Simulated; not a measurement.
**CH₄FSeSi radical: a spread of methods and bases**

How do the results and run time of CH₄FSeSi radical respond when the settings are drawn wide?

Computed with an electronic-structure code, Gaussian basis. Level: the settings change from run to run.

## (1) The geometry

An earlier PBE0-D4 in a triple-zeta def2 set relaxation fixed the geometry.

8 atoms, charge 0, spin multiplicity 2.

Atoms are counted from 1 here; the program's logs count them from 0.

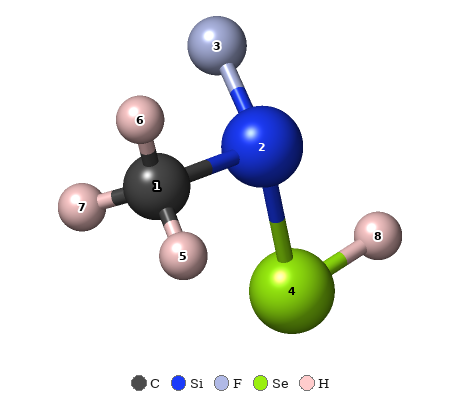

The geometry (carbon dark grey, silicon blue, fluorine light blue, selenium green, hydrogen pink); atoms are numbered from 1 in the order of the file.

## (2) wB97M-V/def2-TZVP

in.yaml reads:

```yaml
crystal:
  periodic: [false, false, false]
  atoms:
    - {symbol: C, position_ang: [-0.141747, 1.198778, -0.398447]}
    - {symbol: Si, position_ang: [0.056190, -0.265624, 0.740323]}
    - {symbol: F, position_ang: [1.599786, -0.337637, 1.187078]}
    - {symbol: Se, position_ang: [-0.541563, -2.129037, -0.428601]}
    - {symbol: H, position_ang: [-1.174903, 1.278857, -0.741505]}
    - {symbol: H, position_ang: [0.126905, 2.119990, 0.122492]}
    - {symbol: H, position_ang: [0.514798, 1.088380, -1.266542]}
    - {symbol: H, position_ang: [-0.347366, -3.010908, 0.729302]}
basis:
  gaussian: {orbitals: def2-TZVP}
magnetization: {spin_polarized: true, initial_magnetization: 1}
hamiltonian: {xc: {name: wB97M-V}}
output: {forces: true}
```

The run is started by

```bash
dft run in.yaml --threads 2 --pin off --events-out ev --progress --plain --max-ram 22528MiB --backend cpu
```

Output, cut to the lines that bear on the results:

```text
Functional definition: wB97M-V
  name "wB97M-V"
  cite "Mardirossian & Head-Gordon, J. Chem. Phys. 144, 214110 (2016) doi:10.1063/1.4952647"
  cite "Becke, J. Chem. Phys. 107, 8554 (1997) doi:10.1063/1.475007"
  cite "Vydrov & Van Voorhis, J. Chem. Phys. 133, 244103 (2010) doi:10.1063/1.3521275"
  # Of w^i u^j: cxij and so on, Table III.
[...]
  gx(w, u) = 1 - cx + cx01*u + cx10*w
  gss(w, u) = css00 + css04*u^4 + css10*w + css20*w^2 + css43*w^4*u^3
  gos(w, u) = cos00 + cos10*w + (cos20 + cos21*u)*w^2 + (cos60 + cos61*u)*w^6
[...]
      + integral(e_c_pw_mod_opposite_spin*gos(b97_w_opposite, b97_u_opposite)) + vv10(b, c)
1159 factors; their error is unknown
263 factors; integrals over basis functions are off by at most 1.5e-5 eV
[...]
mean field -77044.19424860 eV, -2831.3219162057 hartree, gradient 3.1e-5 eV, S^2 0.751839; 0 other end points of the search recorded, 0 dependent functions left out
[...]
reference -77044.19429279 eV, -2831.3219178295 hartree; 34, 33 occupied and 137, 138 virtual orbitals, 1159 factors
Total energy: -77044.19429279 eV, -2831.3219178295 hartree
Atom 0 at    -0.141747     1.198778    -0.398447 Å, force     0.019321     0.040348    -0.038304 eV/Å
Atom 1 at     0.056190    -0.265624     0.740323 Å, force    -0.189219    -0.001232     0.036661 eV/Å
Atom 2 at     1.599786    -0.337637     1.187078 Å, force     0.149738    -0.008531     0.003381 eV/Å
Atom 3 at    -0.541563    -2.129037    -0.428601 Å, force     0.030437    -0.048397     0.048129 eV/Å
Atom 4 at    -1.174903     1.278857    -0.741505 Å, force     0.045332    -0.003864     0.014904 eV/Å
Atom 5 at     0.126905     2.119990     0.122492 Å, force    -0.016805    -0.043828    -0.033237 eV/Å
Atom 6 at     0.514798     1.088380    -1.266542 Å, force    -0.027305     0.002694     0.036406 eV/Å
Atom 7 at    -0.347366    -3.010908     0.729302 Å, force    -0.011500     0.062810    -0.067941 eV/Å
Dipole moment:    -0.185653     0.195736    -0.029164 e Å
```

It took 19 s on 2 threads of AMD EPYC 7R13, shared host; peak memory 0.86 GiB.

Largest force 0.193 eV/Å, dipole 1.30 D, ⟨S²⟩ 0.752.

## (3) wB97M-V/cc-pVDZ

This run has restricted open-shell orbitals, finite nuclei, relativity set to scalar, high accuracy, the search for lower states set to light.

Edit in.yaml of step 2 so:

```diff
@@ -12,5 +12,7 @@
 basis:
-  gaussian: {orbitals: def2-TZVP}
-magnetization: {spin_polarized: true, initial_magnetization: 1}
-hamiltonian: {xc: {name: wB97M-V}}
+  gaussian: {orbitals: cc-pVDZ, nuclear_model: gaussian}
+magnetization: {spin_polarized: false, initial_magnetization: 1}
+hamiltonian: {xc: {name: wB97M-V}, pseudopotentials: {relativity: scalar}}
+accuracy: high
+scf: {lower_state_search: light}
 output: {forces: true}
```

The command is unchanged.

Output, cut to the lines that bear on the results:

```text
Functional definition: wB97M-V
  name "wB97M-V"
  cite "Mardirossian & Head-Gordon, J. Chem. Phys. 144, 214110 (2016) doi:10.1063/1.4952647"
  cite "Becke, J. Chem. Phys. 107, 8554 (1997) doi:10.1063/1.475007"
  cite "Vydrov & Van Voorhis, J. Chem. Phys. 133, 244103 (2010) doi:10.1063/1.3521275"
  # Of w^i u^j: cxij and so on, Table III.
[...]
  gx(w, u) = 1 - cx + cx01*u + cx10*w
  gss(w, u) = css00 + css04*u^4 + css10*w + css20*w^2 + css43*w^4*u^3
  gos(w, u) = cos00 + cos10*w + (cos20 + cos21*u)*w^2 + (cos60 + cos61*u)*w^6
[...]
      + integral(e_c_pw_mod_opposite_spin*gos(b97_w_opposite, b97_u_opposite)) + vv10(b, c)
2089 factors; integrals over basis functions are off by at most 4.6e-9 eV
383 factors; integrals over basis functions are off by at most 1.8e-9 eV
[...]
reference -77654.49072392 eV, -2853.7498979996 hartree; 34, 33 occupied and 59, 60 virtual orbitals, 2089 factors
Total energy: -77654.49072392 eV, -2853.7498979996 hartree
Relativity: scalar
Atom 0 at    -0.141747     1.198778    -0.398447 Å, force     0.021175    -0.030317    -0.015215 eV/Å
Atom 1 at     0.056190    -0.265624     0.740323 Å, force    -1.644245    -0.035599    -0.166094 eV/Å
Atom 2 at     1.599786    -0.337637     1.187078 Å, force     1.659592    -0.087646     0.437109 eV/Å
Atom 3 at    -0.541563    -2.129037    -0.428601 Å, force    -0.003924    -0.110476    -0.050934 eV/Å
Atom 4 at    -1.174903     1.278857    -0.741505 Å, force    -0.259458     0.019755    -0.083754 eV/Å
Atom 5 at     0.126905     2.119990     0.122492 Å, force     0.063335     0.228593     0.124690 eV/Å
Atom 6 at     0.514798     1.088380    -1.266542 Å, force     0.165417    -0.027743    -0.213416 eV/Å
Atom 7 at    -0.347366    -3.010908     0.729302 Å, force    -0.001892     0.043434    -0.032386 eV/Å
Dipole moment:    -0.189607     0.206834    -0.011539 e Å
```

Wall time 51 s (2 threads of AMD EPYC 7R13, shared host); peak memory 1.2 GiB.

Largest force 1.718 eV/Å, dipole 1.35 D.

## (4) wB97/cc-pVDZ

Edit in.yaml of step 3 so:

```diff
@@ -12,7 +12,4 @@
 basis:
-  gaussian: {orbitals: cc-pVDZ, nuclear_model: gaussian}
-magnetization: {spin_polarized: false, initial_magnetization: 1}
-hamiltonian: {xc: {name: wB97M-V}, pseudopotentials: {relativity: scalar}}
-accuracy: high
-scf: {lower_state_search: light}
-output: {forces: true}
+  gaussian: {orbitals: cc-pVDZ}
+magnetization: {spin_polarized: true, initial_magnetization: 1}
+hamiltonian: {xc: {name: wB97}}
```

Same command.

Output, cut to the lines that bear on the results:

```text
Functional definition: wB97
  name "wB97"
  cite "Chai & Head-Gordon, J. Chem. Phys. 128, 084106 (2008) doi:10.1063/1.2834918"
  cite "Becke, J. Chem. Phys. 107, 8554 (1997) doi:10.1063/1.475007"
[...]
  # The coefficients of nought are those of the uniform gas.
[...]
      + integral(e_c_pw_opposite_spin*poly(b97_u_opposite, 1, cos1, cos2, cos3, cos4))
1170 factors; their error is unknown
340 factors; integrals over basis functions are off by at most 1.5e-5 eV
[...]
mean field -77049.91835919 eV, -2831.5322733900 hartree, gradient 1.3e-5 eV, S^2 0.753347; 0 other end points of the search recorded, 0 dependent functions left out
reference -77049.91835156 eV, -2831.5322731093 hartree; 34, 33 occupied and 59, 60 virtual orbitals, 1170 factors
Total energy: -77049.91835156 eV, -2831.5322731093 hartree
```

Run time: 6 s. Hardware: 2 threads of AMD EPYC 7R13, shared host; peak memory 0.36 GiB.

⟨S²⟩ 0.753.

## (5) wB97M-V/cc-pVTZ-DK

Options: density fitting with def2-universal-jkfit, a grid of angular degree 23, a point charge of 1.00 e beside it, high accuracy, the search for lower states set to light.

Edit in.yaml of step 4 so:

```diff
@@ -12,4 +12,7 @@
 basis:
-  gaussian: {orbitals: cc-pVDZ}
+  gaussian: {orbitals: cc-pVTZ-DK, fitting: {mean_field: def2-universal-jkfit}, final_grid: {core_spheres: 8, valence_spheres: 7, degree: 23}, point_charges: [{charge: 1.00, position_ang: [4.773, 0.622, -0.924]}]}
 magnetization: {spin_polarized: true, initial_magnetization: 1}
-hamiltonian: {xc: {name: wB97}}
+hamiltonian: {xc: {name: wB97M-V}}
+accuracy: high
+scf: {lower_state_search: light}
+output: {forces: true}
```

Launched as before.

Output:

```text
Functional definition: wB97M-V
  name "wB97M-V"
  cite "Mardirossian & Head-Gordon, J. Chem. Phys. 144, 214110 (2016) doi:10.1063/1.4952647"
  cite "Becke, J. Chem. Phys. 107, 8554 (1997) doi:10.1063/1.475007"
  cite "Vydrov & Van Voorhis, J. Chem. Phys. 133, 244103 (2010) doi:10.1063/1.3521275"
  # Of w^i u^j: cxij and so on, Table III.
  parameter omega = 0.3/bohr
  parameter cx = 0.15
  parameter cx01 = 1.007
  parameter cx10 = 0.259
  parameter css00 = 0.443
  parameter css04 = -1.437
  parameter css10 = -4.535
  parameter css20 = -3.390
  parameter css43 = 4.278
  parameter cos00 = 1.000
  parameter cos10 = 1.358
  parameter cos20 = 2.924
  parameter cos21 = -8.812
  parameter cos60 = -1.390
  parameter cos61 = 9.142
  parameter b = 6.0
  parameter c = 0.01
  gx(w, u) = 1 - cx + cx01*u + cx10*w
  gss(w, u) = css00 + css04*u^4 + css10*w + css20*w^2 + css43*w^4*u^3
  gos(w, u) = cos00 + cos10*w + (cos20 + cos21*u)*w^2 + (cos60 + cos61*u)*w^6
  exchange = spin_sum(e_x_unif_sr(omega)*gx(b97_w, b97_u_x)) + cx*exact_x_sr(omega) + exact_x_lr(omega)
  correlation = spin_sum(e_c_pw_mod_same_spin*gss(b97_w, b97_u_same))
      + integral(e_c_pw_mod_opposite_spin*gos(b97_w_opposite, b97_u_opposite)) + vv10(b, c)
618 factors; integrals over basis functions are off by at most 1.0e0 eV
618 factors; integrals over basis functions are off by at most 9.3e-7 eV
mean field evaluation 1: about -77828.1937 eV, gradient 3.3e1 eV
mean field evaluation 2: about -77829.1760 eV, gradient 3.2e1 eV
mean field evaluation 4: about -77832.5353 eV, gradient 1.5e0 eV
mean field evaluation 8: about -77832.5626 eV, gradient 7.3e-2 eV
mean field evaluation 16: about -77832.5627 eV, gradient 2.2e-4 eV
mean field -77832.56271798 eV, -2860.2939230800 hartree, gradient 6.0e-8 eV, S^2 0.751909; 0 other end points of the search recorded, 0 dependent functions left out
the calculation of the forces begins
reference -77832.56272315 eV, -2860.2939232699 hartree; 34, 33 occupied and 159, 160 virtual orbitals, 618 factors
Total energy: -77832.56272315 eV, -2860.2939232699 hartree
Relativity: scalar
Atom 0 at    -0.141747     1.198778    -0.398447 Å, force     0.164070     0.152224    -0.061341 eV/Å
Atom 1 at     0.056190    -0.265624     0.740323 Å, force    -1.214184    -0.240583     0.054665 eV/Å
Atom 2 at     1.599786    -0.337637     1.187078 Å, force     1.086128     0.072957     0.010014 eV/Å
Atom 3 at    -0.541563    -2.129037    -0.428601 Å, force     0.111861    -0.012901     0.085570 eV/Å
Atom 4 at    -1.174903     1.278857    -0.741505 Å, force     0.125610    -0.008446     0.015998 eV/Å
Atom 5 at     0.126905     2.119990     0.122492 Å, force    -0.075495    -0.043165    -0.049785 eV/Å
Atom 6 at     0.514798     1.088380    -1.266542 Å, force    -0.103719     0.030617    -0.040044 eV/Å
Atom 7 at    -0.347366    -3.010908     0.729302 Å, force    -0.012518     0.108436    -0.099359 eV/Å
Dipole moment:    -0.424820     0.098690    -0.003610 e Å
```

Wall time 21 s (2 threads of AMD EPYC 7R13, shared host); peak memory 0.84 GiB.

Largest force 1.239 eV/Å, dipole 2.09 D, ⟨S²⟩ 0.752.

## (6) B97M-V/def2-TZVPD

Set apart from the defaults: restricted open-shell orbitals, atoms shaken by 0.15 Å.

in.yaml reads:

```yaml
crystal:
  periodic: [false, false, false]
  atoms:
    - {symbol: C, position_ang: [-0.105660, 1.271263, -0.243191]}
    - {symbol: Si, position_ang: [0.290487, -0.388206, 0.703605]}
    - {symbol: F, position_ang: [1.470550, -0.373370, 1.123509]}
    - {symbol: Se, position_ang: [-0.657639, -2.256317, -0.214789]}
    - {symbol: H, position_ang: [-1.096435, 1.267599, -0.358534]}
    - {symbol: H, position_ang: [0.161734, 2.089376, 0.185622]}
    - {symbol: H, position_ang: [0.587775, 1.201699, -1.043675]}
    - {symbol: H, position_ang: [-0.216374, -3.294577, 0.746047]}
basis:
  gaussian: {orbitals: def2-TZVPD}
magnetization: {spin_polarized: false, initial_magnetization: 1}
hamiltonian: {xc: {name: B97M-V}}
```

Launched as before.

Output, cut to the lines that bear on the results:

```text
Functional definition: B97M-V
  name "B97M-V"
  cite "Mardirossian & Head-Gordon, J. Chem. Phys. 142, 074111 (2015) doi:10.1063/1.4907719"
  cite "Becke, J. Chem. Phys. 107, 8554 (1997) doi:10.1063/1.475007"
  cite "Vydrov & Van Voorhis, J. Chem. Phys. 133, 244103 (2010) doi:10.1063/1.3521275"
  # Of w^i u^j: cxij and so on, Table III.
[...]
  gx(w, u) = cx00 + cx01*u + cx02*u^2 + (cx10 + cx11*u)*w
  gss(w, u) = css00 + css02*u^2 + css10*w + (css32*w^3 + css42*w^4)*u^2
  gos(w, u) = cos00 + cos01*u + cos03*u^3 + cos10*w + cos32*w^3*u^2
[...]
      + integral(e_c_pw_mod_opposite_spin*gos(b97_w_opposite, b97_u_opposite)) + vv10(b, c)
1273 factors; their error is unknown
[...]
mean field -77029.70122400 eV, -2830.7893073751 hartree, gradient 5.4e-5 eV, S^2 0.750000; 0 other end points of the search recorded, 0 dependent functions left out
reference -77029.70132727 eV, -2830.7893111705 hartree; 34, 33 occupied and 179, 180 virtual orbitals, 1273 factors
Total energy: -77029.70132727 eV, -2830.7893111705 hartree
```

It took 20 s on 2 threads of AMD EPYC 7R13, shared host; peak memory 0.56 GiB.

(Continued in part 2 of 2.)
